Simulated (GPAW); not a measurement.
# Monolayer AlClO: surface electronic structure, part 2 of 4

Aim: the bands that angle-resolved photoemission would see on monolayer AlClO, and the vacuum level.

GPAW 26.7.0; DFT, PBEsol, PAW datasets of GPAW, plane waves, scalar-relativistic.

So far, gap on the k-mesh (eV): step 2 (the crystal that the slab is cut from) 3.41.

### Step 3. Relaxing the atoms

System of this step: AlClO. The cell holds 6 atoms: 2 Cl, 2 Al and 2 O. Its edges and angles: a = 3.610 Å, b = 3.620 Å, c = 19.602 Å, α = 90.0°, β = 90.0°, γ = 90.0°. It derives from AlClO. How the cell was made: sheets cut from a layered crystal; 1 sheet. Regions: L1, 1 atom (1 Cl); L2, 2 atoms (1 O and 1 Al); L3, 2 atoms (1 Al and 1 O); rest, 1 atom (1 Cl). Vacuum lies along c.

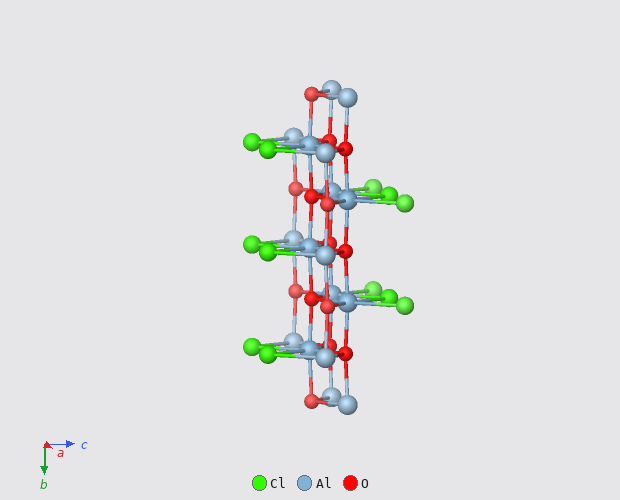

The cell of this step (chlorine green, aluminium light blue, oxygen red). 1×2×1 cells are drawn. Some periodic images of atoms are drawn too.

The cut or typed positions aren't at rest, and spectra shift with geometry, so the relaxation comes first.

run.py reads:

```python
import json
import numpy as np
from ase import Atoms
from ase.parallel import paropen
from gpaw import GPAW, PW, FermiDirac, Mixer, MixerDif, setup_paths
from ase.constraints import FixAtoms
from ase.optimize import BFGS
from ase.filters import FrechetCellFilter

setup_paths.insert(0, '.')
atoms = Atoms(['Cl', 'Al', 'O', 'O', 'Al', 'Cl'],
              cell=[[3.61, 0.0, 0.0], [0.0, 3.62, 0.0], [0.0, 0.0, 19.602]],
              scaled_positions=[[0.5, 0.5, 0.617386], [0.0, 0.5, 0.52739], [0.0, 0.0, 0.523477], [0.5, 0.5, 0.476523], [0.5, 0.0, 0.47261], [0.0, 0.0, 0.382614]],
              pbc=(True, True, True))
params = dict(mode=PW(500),
              xc='PBEsol',
              kpts={'size': (6, 6, 1), 'gamma': True},
              occupations=FermiDirac(0.02),
              nbands=-8,
              maxiter=200,
              txt='gs.txt',
              mixer=Mixer(0.05, 8, 80))
atoms.calc = calc = GPAW(**params)
opt = BFGS(FrechetCellFilter(atoms, mask=[1, 1, 0, 0, 0, 1]), trajectory='relax.traj', logfile='relax.log')
done = opt.run(fmax=0.03, steps=45)
atoms.get_potential_energy()
ef = calc.get_fermi_level()
nk, ns = len(calc.get_ibz_k_points()), calc.get_number_of_spins()
out = dict(free=atoms.get_potential_energy(force_consistent=True), ef=ef, nel=calc.get_number_of_electrons(), cell=atoms.cell[:], frac=atoms.get_scaled_positions(wrap=False),
           eig=[[calc.get_eigenvalues(k, s) for k in range(nk)] for s in range(ns)], forces=atoms.get_forces(apply_constraint=False), done=bool(done))
out['v'] = calc.get_electrostatic_potential().mean(axis=(0, 1))
with paropen('out.json', 'w') as f:
    json.dump(out, f, default=lambda a: a.tolist())
```

Started as:

```bash
> gpaw-setup -f PBEsol Cl > setup.log
> gpaw-setup -f PBEsol Al > setup.log
> gpaw-setup -f PBEsol O > setup.log
> OMP_NUM_THREADS=1 mpirun -n 4 gpaw python run.py > run.log
```

Numbers of over 12 decimals in the logs are rounded to 6 here.

What it wrote:

```text
__  _  _
 | _ |_)|_||  |
 |__||  | ||/\| - 26.7.0

units:  Angstrom and eV
cores:  4
OpenMP: True

Versions:

Paths:

Git-hashes:

OMP_NUM_THREADS: 1

Environment variables:
  GPAW_CPUPY:          False
  GPAW_DEBUG:          False
  GPAW_MPI_BACKEND:    cgpaw
  GPAW_MPI_OPTIONS:    None
  GPAW_NO_C_EXTENSION: False
  GPAW_NO_GPU_MPI:     False
  GPAW_TRACE:          False
  GPAW_USE_GPUS:       False

Input parameters:
  mode=PW(ecut=500.0),
  kpts=MonkhorstPack(size=(6, 6, 1), gamma=True),
  maxiter=200,
  mixer=Pulay(name='pulay', nmaxold=8, beta=0.05, weight=80, sigma=0.015, g_ss=None),
  nbands=-8,
  occupations=Occupations(name='fermi-dirac', width=0.02, fixmagmom=False),
  xc=XC(name='PBEsol')

Diagonalizing LCAO Hamiltonian
Converting LCAO to pw mode
   .--------.
  /|        |
 * |        |
 | |        |
 | |        |
 | |        |
 | |        |
 | |        |
 | |        |
 | |        |
 | |   Cl   |
 | |        |
 |Al        |
 O |        |
 | |   O    |
 | | Al     |
 | |        |
 Cl|        |
 | |        |
 | |        |
 | |        |
 | |        |
 | |        |
 | |        |
 | .--------.
 |/        /
 *--------*

Atoms  # Å, Bohr magnetons
|   | symbol |        x |        y |         z |    initial magnetic moments |
|---|--------|----------|----------|-----------|-----------------------------|
| 0 |     Cl | 1.805000 | 1.810000 | 12.102000 | ( 0.0000,  0.0000,  0.0000) |
| 1 |     Al | 0.000000 | 1.810000 | 10.337899 | ( 0.0000,  0.0000,  0.0000) |
| 2 |      O | 0.000000 | 0.000000 | 10.261196 | ( 0.0000,  0.0000,  0.0000) |
| 3 |      O | 1.805000 | 1.810000 |  9.340804 | ( 0.0000,  0.0000,  0.0000) |
| 4 |     Al | 1.805000 | 0.000000 |  9.264101 | ( 0.0000,  0.0000,  0.0000) |
| 5 |     Cl | 0.000000 | 0.000000 |  7.500000 | ( 0.0000,  0.0000,  0.0000) |

Unit cell  # Å
| periodic |        x |        y |         z |   lengths |    angles |
|----------|----------|----------|-----------|-----------|-----------|
|      yes | 3.610000 | 0.000000 |  0.000000 |  3.610000 | 90.000000 |
|      yes | 0.000000 | 3.620000 |  0.000000 |  3.620000 | 90.000000 |
|      yes | 0.000000 | 0.000000 | 19.602000 | 19.602000 | 90.000000 |

Number of symmetries: 4
Symmetry operations  # r_c * U_cc + t_c -> r_c
|   | kind |            matrix            |
|---|------|------------------------------|
| 0 |  E   |  1, 0, 0,  0, 1, 0,  0, 0, 1 |
| 1 |  σ   |  1, 0, 0,  0,-1, 0,  0, 0, 1 |
| 2 |  σ   | -1, 0, 0,  0, 1, 0,  0, 0, 1 |
| 3 |  C2  | -1, 0, 0,  0,-1, 0,  0, 0, 1 |

BZ-sampling:
  Number of BZ points: 36
  Number of IBZ points: 16

  Monkhorst-Pack size: [6, 6, 1]
  Monkhorst-Pack shift: [0.083333, 0.083333, 0.0]

K-points  # in reciprocal-cell coordinates
|     |                                coordinates |     weight |
|-----|--------------------------------------------|------------|
|   0 | (  0.00000000,   0.00000000,   0.00000000) | 0.02777778 |
|   1 | (  0.00000000,   0.16666667,   0.00000000) | 0.05555556 |
|   2 | (  0.00000000,   0.33333333,   0.00000000) | 0.05555556 |
|   3 | (  0.00000000,   0.50000000,   0.00000000) | 0.02777778 |
|   4 | (  0.16666667,   0.00000000,   0.00000000) | 0.05555556 |
|   5 | (  0.16666667,   0.16666667,   0.00000000) | 0.11111111 |
|   6 | (  0.16666667,   0.33333333,   0.00000000) | 0.11111111 |
|   7 | (  0.16666667,   0.50000000,   0.00000000) | 0.05555556 |
|   8 | (  0.33333333,   0.00000000,   0.00000000) | 0.05555556 |
|   9 | (  0.33333333,   0.16666667,   0.00000000) | 0.11111111 |
| ... |                                            |            |
|  15 | (  0.50000000,   0.50000000,   0.00000000) | 0.02777778 |

Plane wave coefficients: 6545
Cutoff: 500.0 eV

Spin-components: 1 (collinear spins)
Bands:           24
Projectors:      30
Spin-degeneracy: 2
Datatype:        complex128

  Storage: CPU
  Wave functions: 40_151_040 bytes (10_037_760 per core)
  Projectors: 50_188_800 bytes (12_547_200 per core)

Parallelization:
  kpt:    4
  domain: 1
  band:   1

Density:
  Valence electrons: 32.0
  Components: 1
  Grid points: [ 20  20 105]
  Charge: 0.0  # |e|

Potential:
  Grid points: [ 20  20 105]

species:
  Cl:
    name:    Chlorine
    Z:       17.0
    valence: 7
    core:    10
    charge:  0.0  # [|e|]
    compensation charges:
      type: gauss
      rc: 0.25  # [Å]
      lmax: 2
    cutoffs:
      filter: 1.40  # [Å]
      core: 1.49  # [Å]
    projectors
    | kind |    occ | energy [eV] | rcut [Å] |
    |------|--------|-------------|----------|
    |   3s |  2.000 |     -20.615 |    0.794 |
    |   3p |  5.000 |      -8.561 |    0.794 |
    |    s |        |       6.597 |    0.794 |
    |    p |        |      18.651 |    0.794 |
    |    d |        |       0.000 |    0.794 |

    Using partial waves for Cl as LCAO basis

  Al:
    name:    Aluminium
    Z:       13.0
    valence: 3
    core:    10
    charge:  0.0  # [|e|]
    compensation charges:
      type: gauss
      rc: 0.34  # [Å]
      lmax: 2
    cutoffs:
      filter: 1.91  # [Å]
      core: 2.36  # [Å]
    projectors
    | kind |    occ | energy [eV] | rcut [Å] |
    |------|--------|-------------|----------|
    |   3s |  2.000 |      -7.715 |    1.085 |
    |   3p |  1.000 |      -2.689 |    1.085 |
    |    s |        |      19.497 |    1.085 |
    |    p |        |      24.522 |    1.085 |
    |    d |        |       0.000 |    1.085 |

    Using partial waves for Al as LCAO basis

  O:
    name:    Oxygen
    Z:       8.0
    valence: 6
    core:    2
    charge:  0.0  # [|e|]
    compensation charges:
      type: gauss
      rc: 0.21  # [Å]
      lmax: 2
    cutoffs:
      filter: 1.17  # [Å]
      core: 0.83  # [Å]
    projectors
    | kind |    occ | energy [eV] | rcut [Å] |
    |------|--------|-------------|----------|
    |   2s |  2.000 |     -23.808 |    0.688 |
    |   2p |  4.000 |      -8.972 |    0.598 |
    |    s |        |       3.404 |    0.688 |
    |    p |        |      18.239 |    0.598 |
    |    d |        |       0.000 |    0.619 |

    Using partial waves for O as LCAO basis

Reference energy: -42320.397705  # eV

eigensolver:
  PPCG
  Converge bands: occupied
  niter=2

density mixing:
  Pulay-Mixer
  Linear mixing parameters: 0.05
  Old densities: 8
  Fourier metric: weight=80, sigma=0.015

occupation numbers:
  Fermi-Dirac:
    width: 0.0200  # eV

poisson solver:
  ecut: 4000.0  # eV

xc functional:
  name: PBEsol with 2 nearest neighbor stencil

Initialization done in: 1.294 s

convergence criteria:
- Maximum [total energy] change in last 3 cyles: 0.0005 eV / valence electron
[...]
| ... |                                            |            |
|  15 | (  0.50000000,   0.50000000,   0.00000000) | 0.02777778 |

Plane wave coefficients: 5419
Cutoff: 500.0 eV

Spin-components: 1 (collinear spins)
Bands:           24
Projectors:      30
Spin-degeneracy: 2
Datatype:        complex128

  Storage: CPU
  Wave functions: 33_208_320 bytes (8_302_080 per core)
  Projectors: 41_510_400 bytes (10_377_600 per core)

Parallelization:
  kpt:    4
  domain: 1
  band:   1

Density:
  Valence electrons: 32.0
  Components: 1
  Grid points: [ 16  20 105]
  Charge: 0.0  # |e|

Potential:
  Grid points: [ 16  20 105]

species:
  Cl:
    name:    Chlorine
    Z:       17.0
    valence: 7
    core:    10
    charge:  0.0  # [|e|]
    compensation charges:
      type: gauss
      rc: 0.25  # [Å]
      lmax: 2
    cutoffs:
      filter: 1.40  # [Å]
      core: 1.49  # [Å]
    projectors
    | kind |    occ | energy [eV] | rcut [Å] |
    |------|--------|-------------|----------|
    |   3s |  2.000 |     -20.615 |    0.794 |
    |   3p |  5.000 |      -8.561 |    0.794 |
    |    s |        |       6.597 |    0.794 |
    |    p |        |      18.651 |    0.794 |
    |    d |        |       0.000 |    0.794 |

    Using partial waves for Cl as LCAO basis

  Al:
    name:    Aluminium
    Z:       13.0
    valence: 3
    core:    10
    charge:  0.0  # [|e|]
    compensation charges:
      type: gauss
      rc: 0.34  # [Å]
      lmax: 2
    cutoffs:
      filter: 1.91  # [Å]
      core: 2.36  # [Å]
    projectors
    | kind |    occ | energy [eV] | rcut [Å] |
    |------|--------|-------------|----------|
    |   3s |  2.000 |      -7.715 |    1.085 |
    |   3p |  1.000 |      -2.689 |    1.085 |
    |    s |        |      19.497 |    1.085 |
    |    p |        |      24.522 |    1.085 |
    |    d |        |       0.000 |    1.085 |

    Using partial waves for Al as LCAO basis

  O:
    name:    Oxygen
    Z:       8.0
    valence: 6
    core:    2
    charge:  0.0  # [|e|]
    compensation charges:
      type: gauss
      rc: 0.21  # [Å]
      lmax: 2
    cutoffs:
      filter: 1.17  # [Å]
      core: 0.83  # [Å]
    projectors
    | kind |    occ | energy [eV] | rcut [Å] |
    |------|--------|-------------|----------|
    |   2s |  2.000 |     -23.808 |    0.688 |
    |   2p |  4.000 |      -8.972 |    0.598 |
    |    s |        |       3.404 |    0.688 |
    |    p |        |      18.239 |    0.598 |
    |    d |        |       0.000 |    0.619 |

    Using partial waves for O as LCAO basis

Reference energy: -42320.397705  # eV

eigensolver:
  PPCG
  Converge bands: occupied
  niter=2

density mixing:
  Pulay-Mixer
  Linear mixing parameters: 0.05
  Old densities: 8
  Fourier metric: weight=80, sigma=0.015

occupation numbers:
  Fermi-Dirac:
    width: 0.0200  # eV

poisson solver:
  ecut: 4000.0  # eV

xc functional:
  name: PBEsol with 2 nearest neighbor stencil

Initialization done in: 0.468 s

convergence criteria:
- Maximum [total energy] change in last 3 cyles: 0.0005 eV / valence electron
- Maximum integral of absolute [dens]ity change: 0.0001 electrons / valence electron
- Maximum integral of absolute [eigenst]ate change: 4e-08 eV^2 / valence electron
maximum number of iterations: 200

SCF iterations
|iter     |     time |      energy | eigst |  dens |
|---------|----------|-------------|-------|-------|
|iter:   1|     194s |  -36.199775 | -2.17 |       |
|iter:   2|     195s |  -36.199525 | -4.30 | -1.94 |
|iter:   3|     196s |  -36.209481c| -3.05 | -1.98 |
|iter:   4|     197s |  -36.209480c| -4.57 | -2.29 |
|iter:   5|     198s |  -36.222955c| -4.13 | -2.29 |
|iter:   6|     198s |  -36.223090c| -5.92 | -2.65 |
|iter:   7|     199s |  -36.227039c| -5.03 | -2.66 |
|iter:   8|     200s |  -36.226942c| -6.78 | -3.17 |
|iter:   9|     201s |  -36.227757c| -5.89 | -3.15 |
|iter:  10|     202s |  -36.227704c| -6.96 | -3.69 |
|iter:  11|     203s |  -36.227807c| -7.61c| -3.67 |
|iter:  12|     203s |  -36.227830c| -7.85c| -4.03c|

Converged in 12 steps
SCF loop duration: 10.114 s (0.843 s/step)
Energy contributions relative to reference atoms: (reference = -42320.397705)

Energy contributions:
  Kinetic:          43.783855
  Coulomb:         -37.161226
  Zero:              0.068487
  External:          0.000000
  Xc:              -42.918946
  Entropy:          -0.000000
  Spinorbit:         0.000000
  ----------------------------
  Free energy:     -36.227830
  Extrapolated:    -36.227830

dipole moment: (-25.155800, -29.210885, 0.000018)  # |e|*Ang

Fermi level: -0.313
Eigenvalues  # (at kpt = [0.000, 0.000, 0.000])
| band index |      eig [eV] | occ [0-2] |
|------------|---------------|-----------|
[...]
|        ... |               |           |
[...]
|         19 |         4.237 |     0.000 |
|         20 |         4.828 |     0.000 |
|         21 |         5.290 |     0.000 |
|         22 |         5.550 |     0.000 |
|         23 |         6.014 |     0.000 |

Gap: 6.108 eV
Transition (v -> c):
  (s=0, k=12, n=15, [0.50, 0.00, 0.00]) -> (s=0, k=0, n=16, [0.00, 0.00, 0.00])
Direct/indirect transitions are different
Direct gap: 6.170 eV
Transition at: (s=0, k=0, n=15, [0.00, 0.00, 0.00])

Stress tensor  # eV/Ang^3
|         x |         y |        z |
|-----------|-----------|----------|
| -0.001529 |  0.000000 | 0.000000 |
|  0.000000 | -0.004024 | 0.000000 |
|  0.000000 |  0.000000 | 0.019059 |

Stress computation time: 1.523  # s

Forces  # eV/Ang
|       x |       y |        z |
|---------|---------|----------|
| 0.00000 | 0.00000 |  0.09284 |  # Cl   0
| 0.00000 | 0.00000 |  0.05057 |  # Al   1
| 0.00000 | 0.00000 | -0.03099 |  # O    2
| 0.00000 | 0.00000 |  0.03099 |  # O    3
| 0.00000 | 0.00000 | -0.05057 |  # Al   4
| 0.00000 | 0.00000 | -0.09284 |  # Cl   5

Force computation time: 0.191  # s
Interpolating wave functions to new cell

             Cl

         Al
             O
       O
           Al

       Cl

Atoms  # Å, Bohr magnetons
|   | symbol |         x |         y |         z |    initial magnetic moments |
|---|--------|-----------|-----------|-----------|-----------------------------|
| 0 |     Cl |  1.524585 |  1.771168 | 12.341062 | ( 0.0000,  0.0000,  0.0000) |
| 1 |     Al | -0.000000 |  1.771168 | 10.659239 | ( 0.0000,  0.0000,  0.0000) |
| 2 |      O | -0.000000 |  0.000000 | 10.212919 | ( 0.0000,  0.0000,  0.0000) |
| 3 |      O |  1.524585 |  1.771168 |  9.389081 | ( 0.0000,  0.0000,  0.0000) |
| 4 |     Al |  1.524585 | -0.000000 |  8.942761 | ( 0.0000,  0.0000,  0.0000) |
| 5 |     Cl | -0.000000 | -0.000000 |  7.260938 | ( 0.0000,  0.0000,  0.0000) |

Unit cell  # Å
| periodic |        x |        y |         z |   lengths |    angles |
|----------|----------|----------|-----------|-----------|-----------|
|      yes | 3.049171 | 0.000000 |  0.000000 |  3.049171 | 90.000000 |
|      yes | 0.000000 | 3.542336 |  0.000000 |  3.542336 | 90.000000 |
|      yes | 0.000000 | 0.000000 | 19.602000 | 19.602000 | 90.000000 |

Number of symmetries: 4
Symmetry operations  # r_c * U_cc + t_c -> r_c
|   | kind |            matrix            |
|---|------|------------------------------|
| 0 |  E   |  1, 0, 0,  0, 1, 0,  0, 0, 1 |
| 1 |  σ   |  1, 0, 0,  0,-1, 0,  0, 0, 1 |
| 2 |  σ   | -1, 0, 0,  0, 1, 0,  0, 0, 1 |
| 3 |  C2  | -1, 0, 0,  0,-1, 0,  0, 0, 1 |

BZ-sampling:
  Number of BZ points: 36
  Number of IBZ points: 16

  Monkhorst-Pack size: [6, 6, 1]
  Monkhorst-Pack shift: [0.083333, 0.083333, 0.0]

K-points  # in reciprocal-cell coordinates
|     |                                coordinates |     weight |
|-----|--------------------------------------------|------------|
|   0 | (  0.00000000,   0.00000000,   0.00000000) | 0.02777778 |
|   1 | (  0.00000000,   0.16666667,   0.00000000) | 0.05555556 |
|   2 | (  0.00000000,   0.33333333,   0.00000000) | 0.05555556 |
|   3 | (  0.00000000,   0.50000000,   0.00000000) | 0.02777778 |
|   4 | (  0.16666667,   0.00000000,   0.00000000) | 0.05555556 |
|   5 | (  0.16
```

Elapsed: 4.3 min, on 4 MPI ranks of Arm Neoverse V1, shared host.

Relaxation path:

| step | energy less that of the first step (eV) | largest force (eV/Å) | volume (Å³) |
| --- | --- | --- | --- |
| 1 | 0.0000 | 2.7836 | 256.16 |
| 2 | -0.2854 | 2.5528 | 254.55 |
| 3 | -1.1265 | 1.4305 | 245.71 |
| 4 | -1.1967 | 1.7616 | 241.93 |
| 5 | -1.4147 | 1.6999 | 232.45 |
| 6 | -1.6286 | 1.4882 | 222.02 |
| 7 | -1.6337 | 0.4101 | 212.06 |
| 8 | -1.6350 | 0.1717 | 211.79 |
| 9 | -1.6461 | 0.2450 | 211.80 |
| 10 | -1.6625 | 0.3315 | 211.70 |
| 11 | -1.6778 | 0.4038 | 211.63 |
| 12 | -1.6883 | 0.2309 | 211.49 |
| 13 | -1.6922 | 0.0928 | 211.61 |
| 14 | -1.6952 | 0.1026 | 211.72 |
| 15 | -1.7008 | 0.0859 | 212.02 |
| 16 | -1.7076 | 0.0630 | 212.29 |
| 17 | -1.7132 | 0.0231 | 212.57 |

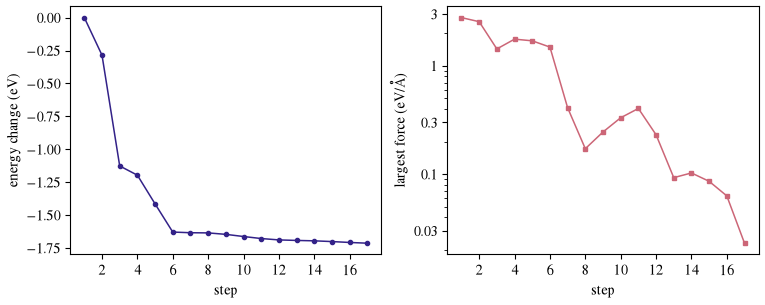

Energy and largest force along the relaxation.

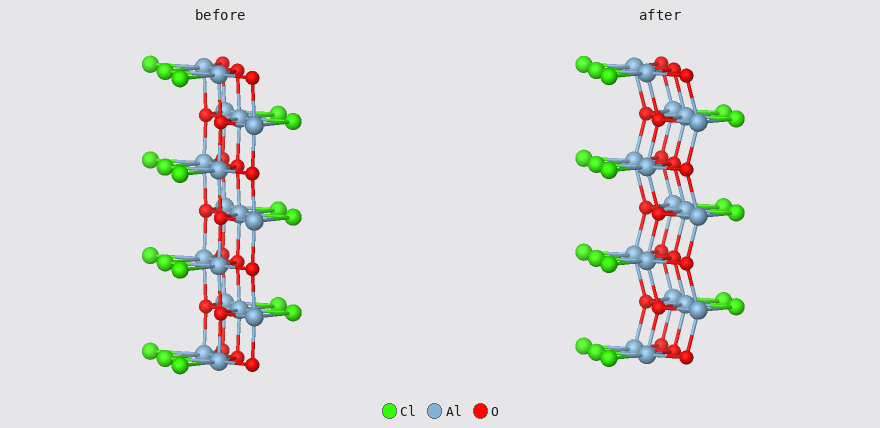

The structure before and after the relaxation, drawn at the same scale.

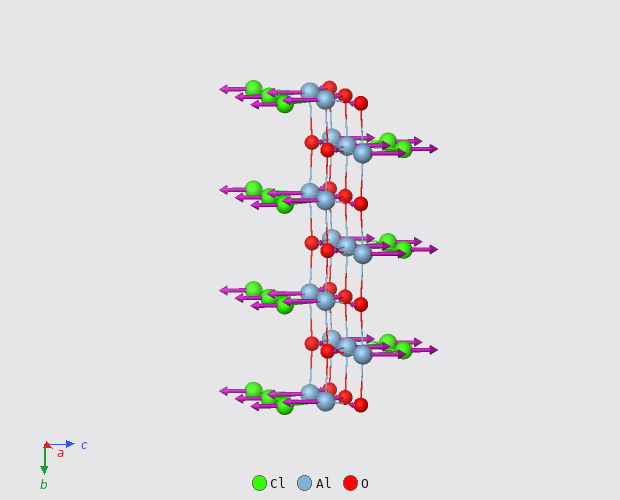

Displacements in the relaxation, exaggerated, measured against the changing cell; the longest in the cell stands for 0.32 Å. 2×3×1 cells are drawn. Some periodic images of atoms are drawn too.

```csv
cell as run,before,after,change
a (Å),3.610,3.050,-15.5 %
b (Å),3.620,3.555,-1.8 %
```

The atoms that moved most (Å, along periodic axes as changes of fractional coordinates times the final cell, across vacuum about the mean position):

```csv
atom,dx,dy,dz,length
Al5,0.000,0.000,-0.322,0.322
Al2,0.000,0.000,0.322,0.322
Cl1,0.000,0.000,0.248,0.248
Cl6,0.000,0.000,-0.248,0.248
O3,0.000,0.000,-0.051,0.051
O4,0.000,0.000,0.051,0.051
```

Final coordinates:

```xyz
6
Lattice="3.0502 0.0000 0.0000 0.0000 3.5552 0.0000 0.0000 0.0000 19.6020" Properties=species:S:1:pos:R:3
Cl    1.5251    1.7776   12.3496
Al    0.0000    1.7776   10.6599
O     0.0000    0.0000   10.2106
O     1.5251    1.7776    9.3914
Al    1.5251    0.0000    8.9421
Cl    0.0000    0.0000    7.2524
```

Numbers from this step:

```yaml
free_energy: -36.25 eV
fermi_energy: -0.3300 eV
gap_on_the_k_mesh: 6.061 eV
ionisation_potential_upper_face: 7.681 eV
upper_vacuum_level_less_the_lowest_empty_level_kohn_sham_affinity: 1.620 eV
ionisation_potential_lower_face: 7.681 eV
```

The relaxation ends with a reported largest force of 0.023 eV/Å.

[end of part 2 of 4]

[Logs are printed without paths, hosts, clocks, repeated set-up lines and the standing remarks that a program may print on its own settings, such as how far it seeks lower states.]

[Hosts, paths, dates, database ids (printed as entryN), source tags and the programs' standing remarks are cut or masked in the printed files.]

[Maps of the electrostatic potential energy from the unnamed code leave out the sawtooth potential of an applied field or a dipole correction, so their vacuum need not be flat; work functions include it.]
